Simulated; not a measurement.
System: Zr$_{3}$ZnN.

Space group Cmcm. The cell comes from a database of computed structures, not from a measurement.

Input

```
crystal:
  lattice:
    - [1.67718492, -5.74235041, 0.0]
    - [1.67718492, 5.74235041, 0.0]
    - [0.0, 0.0, 8.88907579]
  atoms:
    - { symbol: Zr, position: [0.62635886, 0.37364114, 0.54905652] }
    - { symbol: Zr, position: [0.37364114, 0.62635886, 0.04905652] }
    - { symbol: Zr, position: [0.37364114, 0.62635886, 0.45094348] }
    - { symbol: Zr, position: [0.62635886, 0.37364114, 0.95094348] }
    - { symbol: Zr, position: [0.94984712, 0.05015288, 0.75] }
    - { symbol: Zr, position: [0.05015288, 0.94984712, 0.25] }
    - { symbol: Zn, position: [0.25533992, 0.74466008, 0.75] }
    - { symbol: Zn, position: [0.74466008, 0.25533992, 0.25] }
    - { symbol: "N", position: [0.0, 0.0, 0.5] }
    - { symbol: "N", position: [0.0, 0.0, 0.0] }
basis:
  ecutwfc: 500
  fft_grid_basis: typed
kpoints:
  mp_grid: { grid: [8, 8, 4] }
hamiltonian:
  xc: r2scan
scf:
  occupations: { method: gaussian, width: 0.05 }
output:
  forces: true
  stress: true
  eigenvalues: true
  bader: true
  write_density: true
  volumetric_format: npy
  elf: true
```

Launched as:

```sh
dft run input.yaml --threads 2 --pin off --max-ram 5120MiB --backend cpu --events-out ev --progress --plain --runs-dir out
```

The picture shows the conventional cell (a = 3.35 Å, b = 11.48 Å, c = 8.89 Å, α = 90.00°, β = 90.00°, γ = 90.00°).

Theory: DFT r2SCAN, scalar-relativistic, plane waves, PAW.

### How does the converged density differ from a superposition of free atoms?

N–Zr (2.26 Å): Δρ is +0.02 e/Å³ at the midpoint (close to a masked core, so read it with care).
Zn–Zr (2.79 Å): Δρ is +0.014 e/Å³ at the midpoint.
Zr–Zr (3.03 Å): Δρ is −0.04 e/Å³ at the midpoint.
Over the whole cell, outside the masked cores, the largest gain lies at the edge of the masked core of N, and the largest loss lies at the edge of the masked core of Zr.
The rearranged charge, half the integral of |Δρ|, is about 0.23 e an atom.
Bader charges: Zr +1.10 to +1.28, Zn −1.67 and N −1.99 e.

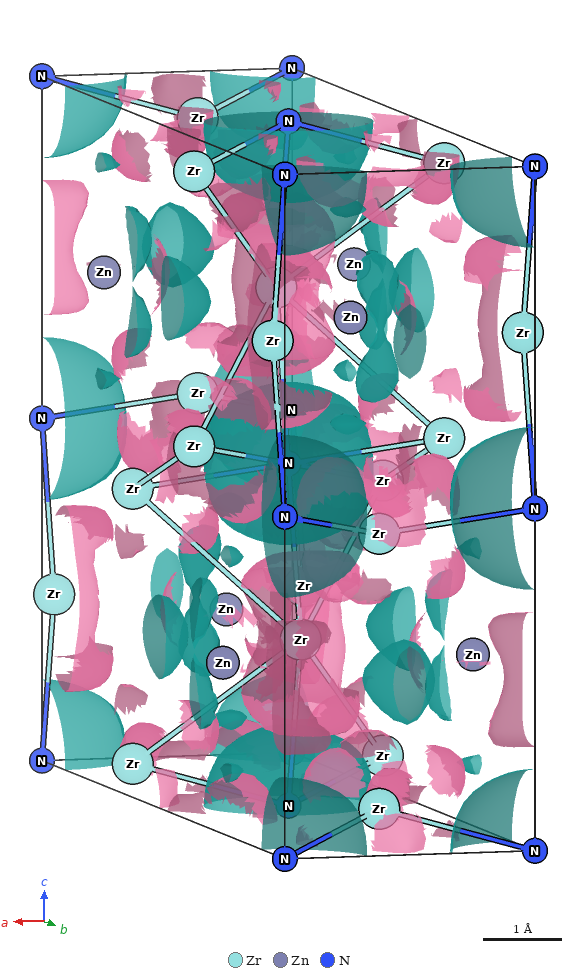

Computed deformation density: teal surfaces at +0.04 and pink ones at −0.04 e/Å³, in the conventional cell seen at an oblique angle (the regions close to the nuclei are left out).

Cores are masked to 1.0 Å (Zr), 0.8 Å (Zn) and 0.6 Å (N).

Core electrons are frozen (PAW), so the fields are smoothed inside the atomic spheres.

Cost of the run: 2.9 min on 2 threads of Arm Neoverse N1, with other jobs on the host, peak memory 1.5 GiB.
